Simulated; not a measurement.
## RaF2: doping and the phonons

Does heavy doping soften RaF2?

Calculated with an electronic-structure code; DFT PBEsol, scalar-relativistic, plane waves, PAW.

The database entry behind the starting cell is an old determination (1936), so it need not match the best structure at ambient conditions.

## Step 1: Starting point

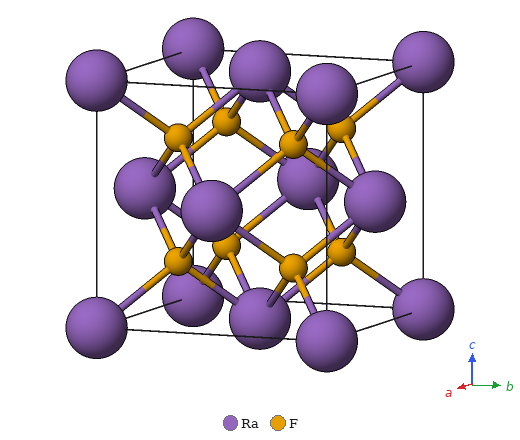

The cell as given, slightly off an axis (radium purple, fluorine orange). This picture shows the conventional cell, with its axes. Some periodic images of atoms are drawn too.

Coordinates:

```cif
data_structure
_symmetry_space_group_name_H-M 'Fm-3m'
_symmetry_Int_Tables_number 225
_cell_length_a 6.3680
_cell_length_b 6.3680
_cell_length_c 6.3680
_cell_angle_alpha 90.000
_cell_angle_beta 90.000
_cell_angle_gamma 90.000
_cell_volume 258.23
loop_
_atom_site_label
_atom_site_type_symbol
_atom_site_symmetry_multiplicity
_atom_site_Wyckoff_symbol
_atom_site_fract_x
_atom_site_fract_y
_atom_site_fract_z
_atom_site_occupancy
Ra1 Ra 4 a 0.00000 0.00000 0.00000 1
F1 F 8 c 0.25000 0.75000 0.75000 1
```

## Step 2: Run at the given cell

The cell keeps its given size, so that the results do not carry the functional's error in volume. Symmetry or small forces leave the ions in place.

Input file input.yaml:

```yaml
crystal:
  lattice:
    - [0.0, 3.184, 3.184]
    - [3.184, 0.0, 3.184]
    - [3.184, 3.184, 0.0]
  atoms:
    - { symbol: Ra, position: [0.0, 0.0, 0.0] }
    - { symbol: F, position: [0.25, 0.25, 0.25] }
    - { symbol: F, position: [0.75, 0.75, 0.75] }
kpoints:
  mp_grid: { grid: [6, 6, 6] }
hamiltonian:
  xc: pbesol
scf:
  occupations: { method: gaussian, width: 0.02 }
output:
  forces: true
  stress: true
  eigenvalues: true
  populations: true
  write_density: true
  write_potential: true
  elf: true
  volumetric_format: npy
```

Launch:

```
> dft run input.yaml --threads 4 --pin off --max-ram 9216MiB --backend cpu --events-out ev --progress --plain --runs-dir out
```

Numbers of over 12 decimals in the logs are rounded to 6 here.

Log:

```text
Engine: dft, x86_64-unknown-linux-gnu
Pseudopotentials: kind: paw
Pseudopotential: Ra, paw, valence charge 20, recommended cutoff 540 eV (normal), Ra.paw
Pseudopotential: F, paw, valence charge 7, recommended cutoff 420 eV (normal), F.paw
Functional definition: PBEsol
  exchange = pbesol_x
  correlation = pbesol_c
Crystal: 3 atoms, lattice volume = 64.558 Å³
Basis set: ecut = 540 eV, 1837 PW (Γ), exchange–correlation on 80×80×80 points (8 copies of the dense FFT grid, shifted against one another)
Bands: 21, of which v1, the nominal top of the filled ones, is band 17 counted from 1 (16 counted from 0)
Symmetry: 48 space group operations
Space group: Fm-3m (ITA 225), of the structure as read, at distance tolerance 4.0e-5 Å
k-points: 16 of 216
Non-local potential: Ra, projectors of the file, l = 0: 3, l = 1: 3, l = 2: 3, l = 3: 3
Non-local potential: F, projectors of the file, l = 0: 2, l = 1: 2, l = 2: 1
PAW form: soft (Blöchl's): semilocal exchange-correlation on the pseudo side does not see the compensation charge
PAW frozen core: Ra, regenerated for the run's functional, and the local potential with it (the file was generated under x = pbe(κ = 0.804, μ = 0.219515), c = pbe(β = 0.066725))
PAW frozen core: F, regenerated for the run's functional, and the local potential with it (the file was generated under x = pbe(κ = 0.804, μ = 0.219515), c = pbe(β = 0.066725))
PAW one-centre angular grid: Ra, 590 points (default); XC on 64 Gauss nodes
PAW one-centre angular grid: F, 110 points (default); XC on 64 Gauss nodes
Initial density: superposition of atomic densities (chi_scale 0.1, normalization cell, long waves kept (reshape's long-wave potential 0.00 eV rms))
Initial wavefunctions: pseudopotential atomic-orbital guess
Functional: x = pbesol(κ = 0.804, μ = 0.123457), c = pbesol(β = 0.046)
SCF iter   1: F=—  HF=-16800.466238 eV  |F-HF|=—  |Δ(HF+E_count)|=         —  Δρ=2.34e-1  dr2=3.31e1  ethr=3.10e-3  ⟨swp⟩=10.1  Hψ=2319  notcnv=0
preconditioner: auto → none  [insulator: Δε(μ)=2.296 eV  Ē_g=12.792 eV  σ=0.020 eV  W_gap=1.00  n_scr=14 (ndim 8)  ℏωp=21.7 eV  f_vac=0.027  D(μ)=0.00/eV (n_scr^D=0)  ε∞_Penn≈3.9]
SCF iter   2: F=—  HF=-16797.098534 eV  |F-HF|=—  |Δ(HF+E_count)|=    3.37e0  Δρ=1.97e-1  dr2=1.60e1  ethr=3.10e-3  ⟨swp⟩=6.1  Hψ=1148  notcnv=0  defer=1
SCF iter   3: F=—  HF=-16792.114786 eV  |F-HF|=—  |Δ(HF+E_count)|=    4.98e0  Δρ=3.14e-2  dr2=5.73e-1  ethr=3.10e-3  ⟨swp⟩=4.6  Hψ=907  notcnv=0
SCF iter   4: F=—  HF=-16792.065729 eV  |F-HF|=—  |Δ(HF+E_count)|=   4.91e-2  Δρ=1.65e-2  dr2=1.23e-1  ethr=1.69e-3  ⟨swp⟩=2.8  Hψ=721  notcnv=0
SCF iter   5: F=—  HF=-16792.040323 eV  |F-HF|=—  |Δ(HF+E_count)|=   2.54e-2  Δρ=1.41e-3  dr2=1.21e-3  ethr=3.62e-4  ⟨swp⟩=3.1  Hψ=645  notcnv=0
SCF iter   6: F=—  HF=-16792.041489 eV  |F-HF|=—  |Δ(HF+E_count)|=   1.17e-3  Δρ=3.11e-4  dr2=4.54e-5  ethr=3.56e-6  ⟨swp⟩=3.2  Hψ=638  notcnv=0
SCF iter   7: F=—  HF=-16792.041593 eV  |F-HF|=—  |Δ(HF+E_count)|=   1.04e-4  Δρ=5.88e-5  dr2=2.50e-6  ethr=1.34e-7  ⟨swp⟩=2.0  Hψ=508  notcnv=0
SCF iter   8: F=—  HF=-16792.041594 eV  |F-HF|=—  |Δ(HF+E_count)|=   5.22e-7  Δρ=2.68e-5  dr2=4.83e-7  ethr=7.34e-9  ⟨swp⟩=2.2  Hψ=456  notcnv=0
SCF iter   9: F=-16792.041594 eV  HF=-16792.041594 eV  |F-HF|=7.34e-9  |Δ(HF+E_count)|=   8.56e-8  Δρ=3.51e-6  dr2=1.00e-8  ethr=2.94e-10  ⟨swp⟩=12.9  Hψ=2960  notcnv=0
SCF 1 converged in 9 iterations: F = -16792.041594 eV  dr2 = 1.00e-8
  greatest PAW one-centre occupation: 0.994 electrons in one spin orbital (limit 2), on the Ra atom at site 0 (counted from 0), in its partial waves of l = 2
SCF converged after 9 iterations
Free energy (F): -16792.041594 eV
Harris-Foulkes:  -16792.041594 eV  (|F-HF|=7.34e-9)
Internal energy: -16792.041594 eV  (E = F + TS)
E sigma→0 (E₀):  -16792.041594 eV
Fermi energy:    7.622463 eV
--- Per-component energies (eV) ---
  E_band       = -599.301524
  E_kinetic    = 738.707427
  E_local      = -4094.707245  (includes V_loc(G=0)·N_el)
  E_nonlocal   = 636.222249
  E_hartree    = 1537.419067
  E_xc         = -752.977141
  E_vxc        = -400.772422  (∫ρ·V_xc dr)
  E_paw        = -11647.007345  (= ΣΔE_a)
  E_vpaw       = -553.587790  (= ΣTr[D̂ρ^β])
  E_aug_tail   = 0.001364  (compensation charges beyond the density's cutoff)
  E_ewald      = -3210.003068
  E_core_change = 0.303100  (= ΣΔE_core)
  E_smearing   = -0.000000  (= −TS)
  E_closure    = 0.000000  (closes the sum)
  Σ components = -16792.041594   (vs F -16792.041594, Δ=0.00e0)
--- Forces (eV/Å), atoms counted from 1 ---
  atom   1  Ra    -0.00000000     0.00000000     0.00000000
  atom   2  F      0.00000000    -0.00000000     0.00000000
  atom   3  F      0.00000000     0.00000000     0.00000000
  max |Σ_I F_I| component: 2.31e-17 eV/Å
--- Stress (GPa, compression-positive) ---
       -0.961555       0.000000      -0.000000
        0.000000      -0.961555      -0.000000
        0.000000      -0.000000      -0.961555
  P = ⅓ Tr σ = -0.9616 GPa (-9.616 kbar)
--- Band table (eV; the first three rows and the last of 16) ---
  k-point 0: bands = [... 13 lower, 3.1844, 4.4929, 4.4929, 4.4929, 10.6068, 14.3775, 14.3775, 16.4906]
  k-point 1: bands = [... 13 lower, 3.4772, 4.2961, 4.4854, 4.4854, 11.2816, 14.2843, 14.2843, 16.0759]
  k-point 2: bands = [... 13 lower, 3.9366, 4.1173, 4.5018, 4.5018, 12.5993, 14.1957, 14.1957, 14.9489]
  k-point 15: bands = [... 13 lower, 4.2837, 4.3144, 4.3769, 4.4454, 12.0357, 14.3666, 15.1077, 15.6390]
--- Löwdin populations: 3 sites ---
  site symbol       q [e]
     0     Ra     18.2139
     1      F      7.7825
     2      F      7.7825
  spilling = 0.006500 (of n_electrons = 34.000000)
```

Run time: 0.8 s. Hardware: 4 threads of INTEL XEON PLATINUM 8581C at 2.10GHz (Emerald Rapids), shared host; peak memory 0.5 GiB.

In the SCF lines HF is the Harris–Foulkes energy and dr2 the Hartree energy of the density residual, in eV; the loop may stop once dr2 is under the threshold and the program's other checks hold. Hψ counts applications of the Hamiltonian.

Numbers from this step:

| Property | Result |
| --- | --- |
| free energy | -16792.0416 eV |
| pressure | -0.9616 GPa |
| energy per atom | -5597.3472 eV |
| volume per atom | 21.52 Å³/atom |
| VBM k | 0.1667, 0.3333, -0.5 |
| CBM k | 0, 0, 0 |
| gap on the ground-state mesh | 5.969 eV |
| direct gap on the ground-state mesh | 6.114 eV |

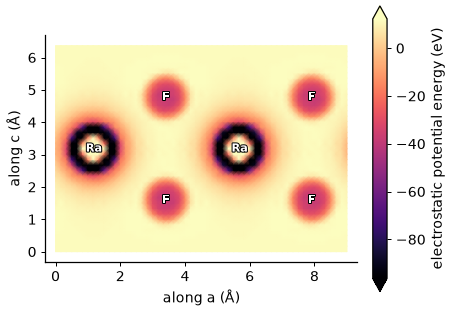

Electrostatic potential energy in the ac plane of a cell with a along [110], b along [-110] and c along [001] of the cube at fractional y = 0.000, with atoms of Ra and F within 0.2 Å of it. With pseudopotentials it is smooth inside the atoms' cores, unlike the true potential. The map starts off the cell's origin, so that atoms lie inside it.

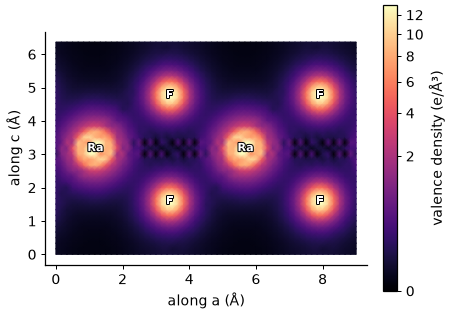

Valence density in the ac plane of a cell with a along [110], b along [-110] and c along [001] of the cube at fractional y = 0.000, with atoms of Ra and F within 0.2 Å of it. It is the smooth field of the valence electrons, not physical close to the nuclei. The map starts off the cell's origin, so that atoms lie inside it. The colour scale is stretched toward low values.

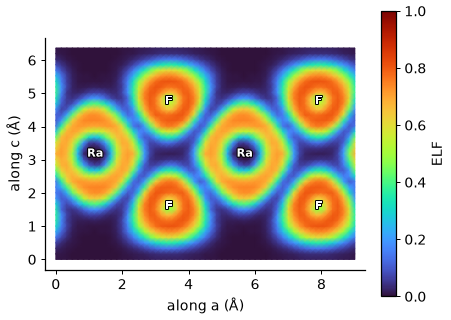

ELF in the ac plane of a cell with a along [110], b along [-110] and c along [001] of the cube at fractional y = 0.000, with atoms of Ra and F within 0.2 Å of it. It is the smooth field of the valence electrons, not physical close to the nuclei. The map starts off the cell's origin, so that atoms lie inside it.

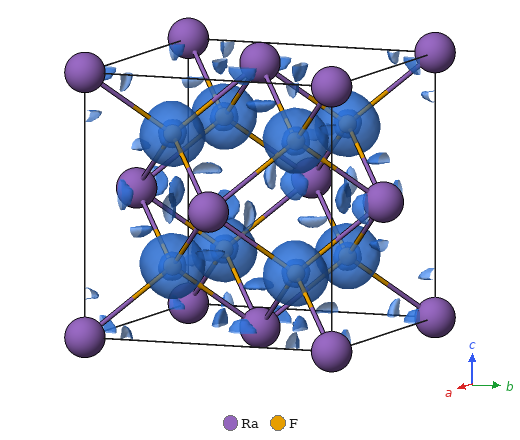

Surface of ELF = 0.73.

At this level the gap is 5.97 eV on the k-mesh of the self-consistent run, which can miss the band edges.

## Step 3: Ground state, charge -0.12 e/cell

input.yaml, the sections that differ from step 2:

```yaml
total_charge: -0.12
kpoints:
  mp_grid: { grid: [8, 8, 8] }
scf:
  occupations: { method: fermi_dirac, width: 0.026 }
  n_extra_bands: 9
output:
  forces: true
  stress: true
  eigenvalues: true
  populations: true
# crystal, hamiltonian: as in step 2
```

Log:

```text
[...]
Crystal: 3 atoms, lattice volume = 64.558 Å³
Basis set: ecut = 540 eV, 1837 PW (Γ), exchange–correlation on 80×80×80 points (8 copies of the dense FFT grid, shifted against one another)
Bands: 27, of which v1, the nominal top of the filled ones, is band 17 counted from 1 (16 counted from 0)
Symmetry: 48 space group operations
[...]
k-points: 29 of 512
[...]
SCF iter   1: F=—  HF=-16799.300578 eV  |F-HF|=—  |Δ(HF+E_count)|=         —  Δρ=2.44e-1  dr2=3.51e1  ethr=3.10e-3  ⟨swp⟩=8.0  Hψ=4768  notcnv=0
[...]
SCF iter   8: F=-16790.700470 eV  HF=-16790.700470 eV  |F-HF|=2.06e-8  |Δ(HF+E_count)|=   5.40e-7  Δρ=7.07e-6  dr2=2.69e-8  ethr=2.93e-10  ⟨swp⟩=12.3  Hψ=5231  notcnv=0
SCF 1 converged in 8 iterations: F = -16790.700470 eV  dr2 = 2.69e-8
[...]
SCF converged after 8 iterations
Free energy (F): -16790.700470 eV
[...]
Internal energy: -16790.699300 eV  (E = F + TS)
E sigma→0 (E₀):  -16790.699885 eV
Entropy (-TS):   -0.001170 eV (-0.390 meV/atom)
Fermi energy:    11.517746 eV
[...]
--- Stress (GPa, compression-positive) ---
       -1.222145      -0.000000      -0.000000
        0.000000      -1.222145       0.000000
       -0.000000      -0.000000      -1.222145
  P = ⅓ Tr σ = -1.2221 GPa (-12.221 kbar)
--- Band table (eV; the first three rows and the last of 29) ---
  k-point 0: bands = [... 13 lower, 3.1194, 4.4296, 4.4296, 4.4296, 10.3117, 14.2861, 14.2861, 16.4099, ... 6 higher]
  k-point 1: bands = [... 13 lower, 3.2919, 4.3061, 4.4241, 4.4241, 10.7098, 14.2179, 14.2179, 16.1612, ... 6 higher]
  k-point 2: bands = [... 13 lower, 3.6941, 4.0734, 4.4243, 4.4243, 11.6423, 14.1118, 14.1118, 15.4206, ... 6 higher]
  k-point 28: bands = [... 13 lower, 4.2354, 4.2408, 4.3006, 4.3006, 11.7941, 14.7067, 14.8069, 14.8069, ... 6 higher]
--- Löwdin populations: 3 sites ---
  site symbol       q [e]
     0     Ra     18.3143
     1      F      7.7882
     2      F      7.7882
  spilling = 0.006719 (of n_electrons = 34.120000)
```

The job ended after 1.3 s (4 threads; peak memory 0.56 GiB; 4 s of CPU time).

This step gave:

| Quantity | Value |
| --- | --- |
| free energy | -16790.7005 eV |
| energy at zero smearing | -16790.6999 eV |
| smearing term TS | 0.001170 eV |
| energy per atom | -5596.9000 eV |

## Step 4: Phonons, charge -0.12 e/cell

Phonons follow from the second derivative of the energy, found here by linear response.

Changes to input.yaml since step 3:

```diff
@@ -18,5 +18,4 @@
 output:
-  forces: true
-  stress: true
   eigenvalues: true
-  populations: true
+phonons:
+  method: dfpt
```

Log:

```text
[...]
zone centre: on kpoints.mp_grid the ground state, and the responses unless they are solved on pairs of k-points, stand on 59 of the mesh's 512 k-points, reduced under 8 symmetry operations, with k and −k counted as one. Each operation leaves every solved displacement unchanged or reverses it
[...]
Crystal: 3 atoms, lattice volume = 64.558 Å³
Basis set: ecut = 540 eV, 1837 PW (Γ), exchange–correlation on 80×80×80 points (8 copies of the dense FFT grid, shifted against one another)
Bands: 27, of which v1, the nominal top of the filled ones, is band 17 counted from 1 (16 counted from 0)
Symmetry: 48 space group operations
k-points: 59 of 512 (irreducible under 8 space group operations, time reversal used)
[...]
SCF iter   1: F=—  HF=-16799.300577 eV  |F-HF|=—  |Δ(HF+E_count)|=         —  Δρ=2.44e-1  dr2=3.51e1  ethr=3.10e-3  ⟨swp⟩=8.1  Hψ=9762  notcnv=0
[...]
SCF iter  10: F=-16790.700470 eV  HF=-16790.700470 eV  |F-HF|=1.09e-11  |Δ(HF+E_count)|=  2.11e-10  Δρ=5.71e-8  dr2=8.93e-13  ethr=1.00e-12  ⟨swp⟩=13.7  Hψ=11122  notcnv=0
SCF 1 converged in 10 iterations: F = -16790.700470 eV  dr2 = 8.93e-13
[...]
DFPT response loops at Γ: preconditioner auto → none (partly filled bands, converged f_vac=0.154); β = 0.50; Broyden in place of MSR1
SCF converged after 10 iterations
Free energy (F): -16790.700470 eV
[...]
Internal energy: -16790.699300 eV  (E = F + TS)
E sigma→0 (E₀):  -16790.699885 eV
Entropy (-TS):   -0.001170 eV (-0.390 meV/atom)
Fermi energy:    11.517781 eV
[...]
--- Band table (eV; the first three rows and the last of 59) ---
  k-point 0: bands = [... 13 lower, 3.1193, 4.4294, 4.4294, 4.4294, 10.3117, 14.2861, 14.2861, 16.4099, ... 6 higher]
  k-point 1: bands = [... 13 lower, 3.2918, 4.3060, 4.4239, 4.4239, 10.7099, 14.2179, 14.2179, 16.1612, ... 6 higher]
  k-point 2: bands = [... 13 lower, 3.6940, 4.0732, 4.4242, 4.4242, 11.6424, 14.1118, 14.1118, 15.4206, ... 6 higher]
  k-point 58: bands = [... 13 lower, 4.2353, 4.2407, 4.3004, 4.3004, 11.7942, 14.7067, 14.8069, 14.8069, ... 6 higher]
--- Phonons (Γ-DFPT): 2 representative perturbations + reference, on 59 of 512 k-points (Σ response iterations 6) ---
  k mesh reduced under 8 symmetry operations, with k and −k counted as one. Each operation leaves every solved displacement unchanged or reverses it
  ASR residual: 2.440e-4 → 0.000e0 eV/Å²; symmetrization residual: 4.853e-7 eV/Å²
  ASR residual per site (eV/Å²): 2.44e-4 1.51e-5 1.51e-5
  Γ frequencies (cm⁻¹): 0.00 0.00 0.00 154.78 154.78 154.78 210.17 210.17 210.17
  non-analytic LO–TO correction: not included (Born effective charges unavailable; polar crystals: no LO–TO splitting at Γ)
```

It took 7.6 s on 4 threads; peak memory 0.91 GiB; 27 s of CPU time.

This step gave:

```
point group : m-3m
```

## Step 5: Self-consistent run, charge -0.03 e/cell

Changes to input.yaml since step 4:

```diff
@@ -9,3 +9,3 @@
     - { symbol: F, position: [0.75, 0.75, 0.75] }
-total_charge: -0.12
+total_charge: -0.03
 kpoints:
@@ -18,4 +18,5 @@
 output:
+  forces: true
+  stress: true
   eigenvalues: true
-phonons:
-  method: dfpt
+  populations: true
```

Log:

```text
[...]
Crystal: 3 atoms, lattice volume = 64.558 Å³
Basis set: ecut = 540 eV, 1837 PW (Γ), exchange–correlation on 80×80×80 points (8 copies of the dense FFT grid, shifted against one another)
Bands: 27, of which v1, the nominal top of the filled ones, is band 17 counted from 1 (16 counted from 0)
Symmetry: 48 space group operations
[...]
k-points: 29 of 512
[...]
k-point 2: bands = [... 13 lower, 3.7419, 4.1228, 4.4704, 4.4704, 11.8554, 14.1967, 14.1967, 15.5403, ... 6 higher]
  k-point 28: bands = [... 13 lower, 4.2800, 4.2936, 4.3461, 4.3461, 12.0174, 14.8030, 14.8815, 14.8815, ... 6 higher]
--- Löwdin populations: 3 sites ---
  site symbol       q [e]
     0     Ra     18.2399
     1      F      7.7839
     2      F      7.7839
  spilling = 0.006532 (of n_electrons = 34.030000)
[key lines of the parts left out:]
SCF converged after 9 iterations
Free energy (F): -16791.714667 eV
Fermi energy:    10.958057 eV
P = ⅓ Tr σ = -1.0347 GPa (-10.347 kbar)
```

It took 1.3 s on 4 threads; peak memory 0.55 GiB; 4.1 s of CPU time.

## Step 6: Phonons, charge -0.03 e/cell

Changes to input.yaml since step 5:

```diff
@@ -18,5 +18,4 @@
 output:
-  forces: true
-  stress: true
   eigenvalues: true
-  populations: true
+phonons:
+  method: dfpt
```

Log:

```text
[...]
Crystal: 3 atoms, lattice volume = 64.558 Å³
Basis set: ecut = 540 eV, 1837 PW (Γ), exchange–correlation on 80×80×80 points (8 copies of the dense FFT grid, shifted against one another)
Bands: 27, of which v1, the nominal top of the filled ones, is band 17 counted from 1 (16 counted from 0)
Symmetry: 48 space group operations
k-points: 59 of 512 (irreducible under 8 space group operations, time reversal used)
[...]
k-point 2: bands = [... 13 lower, 3.7420, 4.1229, 4.4705, 4.4705, 11.8555, 14.1967, 14.1967, 15.5403, ... 6 higher]
  k-point 58: bands = [... 13 lower, 4.2801, 4.2937, 4.3461, 4.3461, 12.0175, 14.8030, 14.8815, 14.8815, ... 6 higher]
[...]
ASR residual: 8.177e-5 → 0.000e0 eV/Å²; symmetrization residual: 6.265e-7 eV/Å²
  ASR residual per site (eV/Å²): 8.18e-5 8.04e-6 8.04e-6
  Γ frequencies (cm⁻¹): 0.00 0.00 0.00 157.75 157.75 157.75 218.79 218.79 218.79
[...]
[key lines of the parts left out:]
SCF converged after 11 iterations
Free energy (F): -16791.714667 eV
Fermi energy:    10.958131 eV
```

Elapsed: 7.7 s, on 4 threads; peak memory 0.9 GiB; 27 s of CPU time.

## Step 7: Ground state, charge 0 e/cell

Changes to input.yaml since step 6:

```diff
@@ -9,3 +9,2 @@
     - { symbol: F, position: [0.75, 0.75, 0.75] }
-total_charge: -0.03
 kpoints:
@@ -18,4 +17,5 @@
 output:
+  forces: true
+  stress: true
   eigenvalues: true
-phonons:
-  method: dfpt
+  populations: true
```

Log:

```text
[...]
Crystal: 3 atoms, lattice volume = 64.558 Å³
Basis set: ecut = 540 eV, 1837 PW (Γ), exchange–correlation on 80×80×80 points (8 copies of the dense FFT grid, shifted against one another)
Bands: 26, of which v1, the nominal top of the filled ones, is band 17 counted from 1 (16 counted from 0)
Symmetry: 48 space group operations
[...]
k-points: 29 of 512
[...]
k-point 2: bands = [... 13 lower, 3.7596, 4.1412, 4.4875, 4.4875, 11.9415, 14.2267, 14.2267, 15.5856, ... 5 higher]
  k-point 28: bands = [... 13 lower, 4.2967, 4.3132, 4.3629, 4.3629, 12.1090, 14.8371, 14.9076, 14.9076, ... 5 higher]
--- Löwdin populations: 3 sites ---
  site symbol       q [e]
     0     Ra     18.2139
     1      F      7.7825
     2      F      7.7825
  spilling = 0.006500 (of n_electrons = 34.000000)
[key lines of the parts left out:]
SCF converged after 9 iterations
Free energy (F): -16792.041591 eV
Fermi energy:    7.686835 eV
P = ⅓ Tr σ = -0.9616 GPa (-9.616 kbar)
```

It took 1.1 s on 4 threads; peak memory 0.54 GiB; 3.6 s of CPU time.

## Step 8: Phonons, charge 0 e/cell

Changes to input.yaml since step 7:

```diff
@@ -17,5 +17,4 @@
 output:
-  forces: true
-  stress: true
   eigenvalues: true
-  populations: true
+phonons:
+  method: dfpt
```

Log:

```text
[...]
Crystal: 3 atoms, lattice volume = 64.558 Å³
Basis set: ecut = 540 eV, 1837 PW (Γ), exchange–correlation on 80×80×80 points (8 copies of the dense FFT grid, shifted against one another)
Bands: 26, of which v1, the nominal top of the filled ones, is band 17 counted from 1 (16 counted from 0)
Symmetry: 48 space group operations
k-points: 59 of 512 (irreducible under 8 space group operations, time reversal used)
[...]
k-point 2: bands = [... 13 lower, 3.7597, 4.1413, 4.4876, 4.4876, 11.9416, 14.2267, 14.2267, 15.5856, ... 5 higher]
  k-point 58: bands = [... 13 lower, 4.2968, 4.3133, 4.3630, 4.3630, 12.1090, 14.8371, 14.9076, 14.9076, ... 5 higher]
[...]
ASR residual: 1.208e-4 → 0.000e0 eV/Å²; symmetrization residual: 1.147e-7 eV/Å²
  ASR residual per site (eV/Å²): 1.21e-4 7.10e-6 7.10e-6
  Γ frequencies (cm⁻¹): 0.00 0.00 0.00 158.72 158.72 158.72 221.27 221.27 221.27
[...]
[key lines of the parts left out:]
SCF converged after 11 iterations
Free energy (F): -16792.041591 eV
Fermi energy:    7.686921 eV
```

It took 7.2 s on 4 threads; peak memory 0.9 GiB.

(Part 1 of 2 ends here.)

[Launcher and loader lines and one remark on files are left out of these logs.]

[Logs are printed without paths, hosts, clocks, repeated set-up lines and the standing remarks that a program may print on its own settings, such as how far it seeks lower states.]

[Hosts, paths, dates, database ids (printed as entryN), source tags and the programs' standing remarks are cut or masked in the printed files.]
